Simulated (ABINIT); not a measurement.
**Efg calculation of Mo**

- system: Mo (Im-3m, 1 atom in the cell)
- method: Kohn-Sham DFT of a periodic cell, PBE, DFT+U, JTH PAW PBE v2.0, no spin polarisation (ABINIT 10.8.3)

The structure derives from a Materials Project entry.

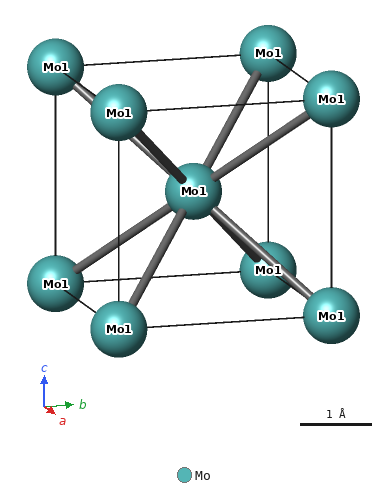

Fig. 1: The input geometry (ball-and-stick view of the cell 2 times as large as that of the calculation, set on its symmetry axes, seen slightly off an axis; atoms are numbered from 1 in the order of the input).

### Input file
```
# Pseudopotentials
pp_dirpath "./"
pseudos "Mo.GGA_PBE-JTH.xml"

# Structure
structure "poscar:POSCAR"
natom 1

# Plane-wave basis
ecut 15.0
pawecutdg 30.0

# k points
kptopt 2
ngkpt 12 12 12
nshiftk 1
shiftk 0.0 0.0 0.0

# Exchange and correlation
ixc 11

# Bands and occupations
nband 11
occopt 4
tsmear 0.05 eV

# DFT+U
usepawu 1
lpawu 2
upawu 7.0 eV
jpawu 0.7 eV
dmatpuopt 1
usedmatpu 20
dmatpawu
    1.00000   0.00000   0.00000   0.00000   0.00000
    0.00000   0.00000   0.00000   0.00000   0.00000
    0.00000   0.00000   0.00000   0.00000   0.00000
    0.00000   0.00000   0.00000   0.00000   0.00000
    0.00000   0.00000   0.00000   0.00000   0.00000

# Spin
nsym 1

# SCF cycle
nstep 100
tolvrs 1.0e-7
nnsclo 2

# Output
iomode 3
prtwf 0
prtden 0
prteig 0
prtebands 0
enunit 1

# Electric field gradients
nucefg 2
quadmom 1*1.0
nucfc 1
```

### File POSCAR
```
Mo
1.0
   -1.5838089719      1.5838089719      1.5838089719
    1.5838089719     -1.5838089719      1.5838089719
    1.5838089719      1.5838089719     -1.5838089719
Mo
1
Direct
    0.0000000000      0.0000000000      0.0000000000  Mo
```

Machine: 1 thread of Arm Neoverse V1, 24 GiB of memory available, shared host.

Run as:
```bash
abinit run.abi > log 2>&1
```

### The program's output
```
.Version 10.8.3 of ABINIT
 Symmetries : space group P1 (#  1); Bravais aP (primitive triclinic)
================================================================================
 Values of the parameters that define the memory need of the present run
     intxc =       0    ionmov =       0      iscf =      17    lmnmax =      18
     lnmax =       6     mgfft =      20  mpssoang =       3    mqgrid =    3001
     natom =       1  nloc_mem =       2    nspden =       1   nspinor =       1
    nsppol =       1      nsym =       1    n1xccc =       1    ntypat =       1
    occopt =       4   xclevel =       2
       mpw =         321          nfft =        8000          nkpt =         868
 PAW method is used; the additional fine FFT grid is defined by:
   mgfftf=        27    nfftf =     19683
================================================================================
================================================================================

--------------------------------------------------------------------------------
------------- Echo of variables that govern the present computation ------------
--------------------------------------------------------------------------------
 -outvars: echo values of preprocessed input variables --------
            acell      1.0000000000E+00  1.0000000000E+00  1.0000000000E+00 Bohr
              amu      9.59400000E+01
         dmatpawu        1.00000    0.00000    0.00000    0.00000    0.00000
                         0.00000    0.00000    0.00000    0.00000    0.00000
                         0.00000    0.00000    0.00000    0.00000    0.00000
                         0.00000    0.00000    0.00000    0.00000    0.00000
                         0.00000    0.00000    0.00000    0.00000    0.00000
        dmatpuopt           1
             ecut      1.50000000E+01 Hartree
           enunit           1
                       outvar_i_n : Printing only first  50 k-points.
              ixc          11
            jpawu      2.57245255E-02 Hartree
                       outvar_i_n : Printing only first  50 k-points.
           kptopt           2
         kptrlatt       12    0    0      0   12    0      0    0   12
          kptrlen      6.22076133E+01
            lpawu           2
            natom           1
            nband          11
            ngfft          20      20      20
          ngfftdg          27      27      27
             nkpt         868
           nnsclo           2
            nstep         100
             nsym           1
           ntypat           1
           nucefg           2
            nucfc           1
                       prtocc : prtvol=0, do not print more k-points.
           occopt           4
        pawecutdg      3.00000000E+01 Hartree
         pawxcdev           0
           prtden           0
        prtebands           0
           prteig           0
            prtwf           0
          quadmom      1.00000000E+00
            rprim     -2.9929651926E+00  2.9929651926E+00  2.9929651926E+00
                       2.9929651926E+00 -2.9929651926E+00  2.9929651926E+00
                       2.9929651926E+00  2.9929651926E+00 -2.9929651926E+00
          spgroup           1
           tolvrs      1.00000000E-07
           tsmear      1.83746611E-03 Hartree
            typat      1
            upawu      2.57245255E-01 Hartree
        usedmatpu          20
          usepawu           1
           useylm           1
                       outvars : Printing only first  50 k-points.
            znucl       42.00000

================================================================================

 chkinp: Checking input parameters for consistency.

================================================================================
== DATASET  1 ==================================================================

--- !DatasetInfo
iteration_state: {dtset: 1, }
dimensions: {natom: 1, nkpt: 868, mband: 11, nsppol: 1, nspinor: 1, nspden: 1, mpw: 321, }
cutoff_energies: {ecut:  15.0, pawecutdg:  30.0, }
electrons: {nelect:   1.40000000E+01, charge:   0.00000000E+00, occopt:   4.00000000E+00, tsmear:   1.83746611E-03, }
meta: {optdriver: 0, ionmov: 0, optcell: 0, iscf: 17, paral_kgb: 0, }
...

 Exchange-correlation functional for the present dataset will be:
  GGA: Perdew-Burke-Ernzerhof functional - ixc=11
  J.P.Perdew, K.Burke, M.Ernzerhof, PRL 77, 3865 (1996)

 Real(R)+Recip(G) space primitive vectors, cartesian coordinates (Bohr,Bohr^-1):
 R(1)= -2.9929652  2.9929652  2.9929652  G(1)=  0.0000000  0.1670584  0.1670584
 R(2)=  2.9929652 -2.9929652  2.9929652  G(2)=  0.1670584  0.0000000  0.1670584
 R(3)=  2.9929652  2.9929652 -2.9929652  G(3)=  0.1670584  0.1670584  0.0000000
 Unit cell volume ucvol=  1.0724202E+02 bohr^3
 Angles (23,13,12)=  1.09471221E+02  1.09471221E+02  1.09471221E+02 degrees

 Coarse grid specifications (used for wave-functions):

 getcut: wavevector=  0.0000  0.0000  0.0000  ngfft=  20  20  20
         ecut(hartree)=     15.000   => boxcut(ratio)=   2.21840

 getcut : COMMENT -
  Note that boxcut > 2.2 ; recall that boxcut=Gcut(box)/Gcut(sphere) = 2
  is sufficient for exact treatment of convolution.
  Such a large boxcut is a waste : you could raise ecut
  e.g. ecut=   18.454880 Hartrees makes boxcut=2

 Fine grid specifications (used for densities):

 getcut: wavevector=  0.0000  0.0000  0.0000  ngfft=  27  27  27
         ecut(hartree)=     30.000   => boxcut(ratio)=   2.03717

--- Pseudopotential description ------------------------------------------------
- pspini: atom type   1  psp file is ./Mo.GGA_PBE-JTH.xml
 Pseudopotential format is: paw10
 basis_size (lnmax)=  6 (lmn_size= 18), orbitals=   0   0   1   1   2   2
 Spheres core radius: rc_sph= 2.20740211
 Shapefunction is SIN type: shapef(r)=[sin(pi*r/rshp)/(pi*r/rshp)]**2
 Radius for shape functions =  1.91008465
 Compensation charge density is not taken into account in XC energy/potential

   3.87899950E+02                                ecore*ucvol(ha*bohr**3)
--------------------------------------------------------------------------------

 ******************************************
 DFT+U Method used: FLL
 ******************************************

================================================================================

--- !BeginCycle
iteration_state: {dtset: 1, }
solver: {iscf: 17, nstep: 100, nline: 4, wfoptalg: 10, }
tolerances: {tolvrs: 1.00E-07, }
...

     iter   Etot(hartree)      deltaE(h)  residm     nres2
 ETOT  1  -68.454959217220    -6.845E+01 1.923E+00 6.896E+00
 ETOT  2  -68.701279329147    -2.463E-01 6.240E-02 8.283E-01
 ETOT  3  -68.696834811797     4.445E-03 1.391E-02 1.223E-01
 ETOT  4  -68.694805664986     2.029E-03 1.937E-03 1.529E-02
 ETOT  5  -68.693621274069     1.184E-03 1.035E-03 8.505E-05
 ETOT  6  -68.693712935435    -9.166E-05 8.275E-04 2.054E-06
 ETOT  7  -68.693737153821    -2.422E-05 4.351E-04 1.877E-07
 ETOT  8  -68.693733276425     3.877E-06 2.082E-04 1.390E-09
 ETOT  9  -68.693732561638     7.148E-07 1.085E-04 9.509E-11
 ETOT 10  -68.693732664638    -1.030E-07 7.536E-05 9.953E-14
 ETOT 11  -68.693732668882    -4.244E-09 5.033E-05 1.040E-14
 ETOT 12  -68.693732670850    -1.967E-09 3.274E-05 4.911E-16
 ETOT 13  -68.693732670812     3.756E-11 2.883E-05 5.335E-17
 ETOT 14  -68.693732670709     1.026E-10 2.547E-05 3.985E-18
 ETOT 15  -68.693732670699     1.081E-11 2.219E-05 3.617E-19
 ETOT 16  -68.693732670702    -2.998E-12 1.910E-05 3.104E-20
 ETOT 17  -68.693732670702    -1.421E-13 1.628E-05 2.799E-21
 ETOT 18  -68.693732670702    -1.137E-13 1.376E-05 2.504E-22
 ETOT 19  -68.693732670702    -2.842E-14 1.155E-05 2.269E-23
 ETOT 20  -68.693732670702     5.684E-14 9.632E-06 2.117E-24
 ETOT 21  -68.661115079039     3.262E-02 1.225E-03 8.415E-01
 ETOT 22  -68.661114920620     1.584E-07 1.855E-04 8.415E-01
 ETOT 23  -68.661114726739     1.939E-07 1.007E-04 8.415E-01
 ETOT 24  -68.661114658540     6.820E-08 1.509E-04 8.415E-01
 ETOT 25  -68.661114637187     2.135E-08 1.078E-04 8.415E-01
 ETOT 26  -68.661114630701     6.486E-09 5.545E-05 8.415E-01
 ETOT 27  -68.661114628749     1.953E-09 1.937E-05 8.415E-01
 ETOT 28  -68.661114628162     5.863E-10 5.915E-06 8.415E-01
 ETOT 29  -68.904053892979    -2.429E-01 4.396E-02 5.930E+01
 ETOT 30  -68.813406727040     9.065E-02 6.963E-02 3.216E+01
 ETOT 31  -68.761748530713     5.166E-02 6.823E-02 2.391E+01
 ETOT 32  -68.662845452546     9.890E-02 5.497E-03 1.005E-01
 ETOT 33  -68.662533113784     3.123E-04 2.995E-03 4.327E-03
 ETOT 34  -68.662549181760    -1.607E-05 4.554E-04 1.411E-03
 ETOT 35  -68.662546815201     2.367E-06 5.057E-05 5.655E-05
 ETOT 36  -68.662546704519     1.107E-07 5.134E-06 5.955E-06
 ETOT 37  -68.662546697317     7.202E-09 5.175E-07 1.258E-08

 At SCF step   37       nres2   =  1.26E-08 < tolvrs=  1.00E-07 =>converged.

 Cartesian components of stress tensor (hartree/bohr^3)
  sigma(1 1)= -2.94400822E-04  sigma(3 2)=  5.10033956E-12
  sigma(2 2)= -2.94400803E-04  sigma(3 1)= -2.38526769E-11
  sigma(3 3)= -2.94327797E-04  sigma(2 1)= -1.13893970E-11

--- !ResultsGS
iteration_state: {dtset: 1, }
comment   : Summary of ground state results
lattice_vectors:
- [ -2.9929652,   2.9929652,   2.9929652, ]
- [  2.9929652,  -2.9929652,   2.9929652, ]
- [  2.9929652,   2.9929652,  -2.9929652, ]
lattice_lengths: [   5.18397,    5.18397,    5.18397, ]
lattice_angles: [109.471, 109.471, 109.471, ] # degrees, (23, 13, 12)
lattice_volume:   1.0724202E+02
convergence: {deltae:  7.202E-09, res2:  1.258E-08, residm:  5.175E-07, diffor: null, }
etotal    :  -6.86625467E+01
entropy   :   0.00000000E+00
fermie    :   5.14375024E-01
cartesian_stress_tensor: # hartree/bohr^3
- [ -2.94400822E-04,  -1.13893970E-11,  -2.38526769E-11, ]
- [ -1.13893970E-11,  -2.94400803E-04,   5.10033956E-12, ]
- [ -2.38526769E-11,   5.10033956E-12,  -2.94327797E-04, ]
pressure_GPa:   8.6609E+00
xred      :
- [  0.0000E+00,   0.0000E+00,   0.0000E+00, Mo]
cartesian_forces: # hartree/bohr
- [  0.00000000E+00,   0.00000000E+00,   0.00000000E+00, ]
force_length_stats: {min:   0.00000000E+00, max:   0.00000000E+00, mean:   0.00000000E+00, }
...

 Integrated electronic density in atomic spheres:
 ------------------------------------------------
 Atom  Sphere_radius  Integrated_density
    1        2.20740         11.19258550

 ---------- DFT+U DATA ---------------------------------------------------

 ====== For Atom     1, occupations for correlated orbitals. lpawu =   2

 == Occupation matrix for correlated orbitals:

 Up component only...
     0.23359   -0.00000    0.00000    0.00000    0.00000
    -0.00000    0.23359   -0.00000    0.00000   -0.00000
     0.00000   -0.00000    0.13721   -0.00000    0.00000
     0.00000    0.00000   -0.00000    0.23359   -0.00000
     0.00000   -0.00000    0.00000   -0.00000    0.13721

 Electric Field Gradient Calculation

   atom :    1   typat :    1

   Nuclear quad. mom. (barns) :    1.0000   Cq (MHz) :   -0.0001   eta :    0.0192

      efg eigval (au) :     -0.000000 ; (1.0E+21 V/m^2) :      -0.00000454
-         eigvec :     -0.011417    -0.002562     0.999932

      efg eigval (au) :      0.000000 ; (1.0E+21 V/m^2) :       0.00000223
-         eigvec :      0.659965    -0.751275     0.005610

      efg eigval (au) :      0.000000 ; (1.0E+21 V/m^2) :       0.00000231
-         eigvec :      0.751209     0.659984     0.010268

      total efg :      0.000000     0.000000     0.000000
      total efg :      0.000000     0.000000     0.000000
      total efg :      0.000000     0.000000    -0.000000

      efg_el :      0.000000     0.000000     0.000000
      efg_el :      0.000000     0.000000     0.000000
      efg_el :      0.000000     0.000000    -0.000000

      efg_ion :      0.000000     0.000000     0.000000
      efg_ion :      0.000000     0.000000    -0.000000
      efg_ion :      0.000000    -0.000000     0.000000

      efg_paw :      0.000000     0.000000     0.000000
      efg_paw :      0.000000     0.000000     0.000000
      efg_paw :      0.000000     0.000000    -0.000000

 Fermi-contact Term Calculation

 Atom   1, typat   1: FC =     381.3486

================================================================================

 ----iterations are completed or convergence reached----

 Mean square residual over all n,k,spin=   13.362E-10; max=  51.755E-08
 reduced coordinates (array xred) for    1 atoms
       0.000000000000      0.000000000000      0.000000000000
 rms dE/dt=  1.6030E-09; max dE/dt=  1.7945E-09; dE/dt below (all hartree)
    1       0.000000001795     -0.000000001520     -0.000000001476

 cartesian coordinates (angstrom) at end:
    1      0.00000000000000     0.00000000000000     0.00000000000000

 cartesian forces (hartree/bohr) at end:
    1      0.00000000000000     0.00000000000000     0.00000000000000
 frms,max,avg= 0.0000000E+00 0.0000000E+00   5.005E-10 -5.316E-11 -4.592E-11 h/b

 cartesian forces (eV/Angstrom) at end:
    1      0.00000000000000     0.00000000000000     0.00000000000000
 frms,max,avg= 0.0000000E+00 0.0000000E+00   2.574E-08 -2.734E-09 -2.361E-09 e/A
 length scales=  1.000000000000  1.000000000000  1.000000000000 bohr
              =  0.529177210544  0.529177210544  0.529177210544 angstroms
 Fermi (or HOMO) energy (eV) =  13.99686   Average Vxc (eV)= -12.68116
 Eigenvalues (   eV  ) for nkpt= 868  k points:
 kpt#   1, nband= 11, wtk=  0.00058, kpt=  0.0000  0.0000  0.0000 (reduced coord)
 -48.34700  -21.60126  -21.60124  -21.60124    6.23493   12.73524   12.73525   12.73525
  16.05716   16.05718   28.41428
 prteigrs : prtvol=0 or 1, do not print more k-points.

--- !EnergyTerms
iteration_state     : {dtset: 1, }
comment             : Components of total free energy in Hartree
kinetic             :  9.48571823375252E+00
hartree             :  1.01108432824950E+01
xc                  : -3.83978295118629E+00
Ewald energy        : -5.95805255149814E+01
psp_core            :  3.61705184591732E+00
local_psp           : -3.71152519547574E+01
PAW spherical_terms :  8.65921663092905E+00
internal            : -6.86627304278312E+01
'-kT*entropy'       : -5.84856043206709E-06
total_energy        : -6.86627362763916E+01
total_energy_eV     : -1.86840823752282E+03
...

--- !EnergyTermsDC
iteration_state     : {dtset: 1, }
comment             : '"Double-counting" decomposition of free energy'
band_energy         : -5.98515964173493E+00
Ewald energy        : -5.95805255149814E+01
psp_core            :  3.61705184591732E+00
xc_dc               : -8.94071279536550E+00
PAW spherical_terms :  2.22680525740772E+00
internal            : -6.86625408487568E+01
'-kT*entropy'       : -5.84856043206709E-06
total_energy_dc     : -6.86625466973172E+01
total_energy_dc_eV  : -1.86840307881341E+03
...

--- !EnergyTermsWithPAWCore
iteration_state     : {dtset: 1, }
comment             : 'Components of total free energy, including PAW core contributions'
Total energy        : -4.04883774876101E+03
Total energy DC     : -4.04883755918194E+03
Total energy (eV)   : -1.10174487828844E+05
Total energy DC (eV): -1.10174482670135E+05
...

 Cartesian components of stress tensor (hartree/bohr^3)
  sigma(1 1)= -2.94400822E-04  sigma(3 2)=  5.10033956E-12
  sigma(2 2)= -2.94400803E-04  sigma(3 1)= -2.38526769E-11
  sigma(3 3)= -2.94327797E-04  sigma(2 1)= -1.13893970E-11

-Cartesian components of stress tensor (GPa)         [Pressure=  8.6609E+00 GPa]
- sigma(1 1)= -8.66157124E+00  sigma(3 2)=  1.50057171E-07
- sigma(2 2)= -8.66157065E+00  sigma(3 1)= -7.01769984E-07
- sigma(3 3)= -8.65942276E+00  sigma(2 1)= -3.35087630E-07

== END DATASET(S) ==============================================================
================================================================================

 -outvars: echo values of variables after computation  --------
            acell      1.0000000000E+00  1.0000000000E+00  1.0000000000E+00 Bohr
           etotal     -6.8662546697E+01
            fcart      0.0000000000E+00  0.0000000000E+00  0.0000000000E+00
            rprim     -2.9929651926E+00  2.9929651926E+00  2.9929651926E+00
                       2.9929651926E+00 -2.9929651926E+00  2.9929651926E+00
                       2.9929651926E+00  2.9929651926E+00 -2.9929651926E+00
           strten     -2.9440082246E-04 -2.9440080264E-04 -2.9432779710E-04
                       5.1003395629E-12 -2.3852676926E-11 -1.1389397035E-11
 Calculation completed.
```

### Results in brief

| quantity | value |
| --- | --- |
| outcome | converged |
| space group (tolerance 0.01 Å) | Im-3m (229) |
| electrons treated | 14 |
| free energy | −1868.4031 eV |
| Fermi energy | 13.997 eV |
| gap on the k-point mesh | none (metallic) |
| pressure | 8.66 GPa |
| largest force (length of the vector) | under 0.001 eV/Å |
| wall time | 6.7 min |
| peak memory | 0.2 GiB |

### Notes

The cell is under a pressure of 8.7 GPa at this level, so it is not at its equilibrium volume.
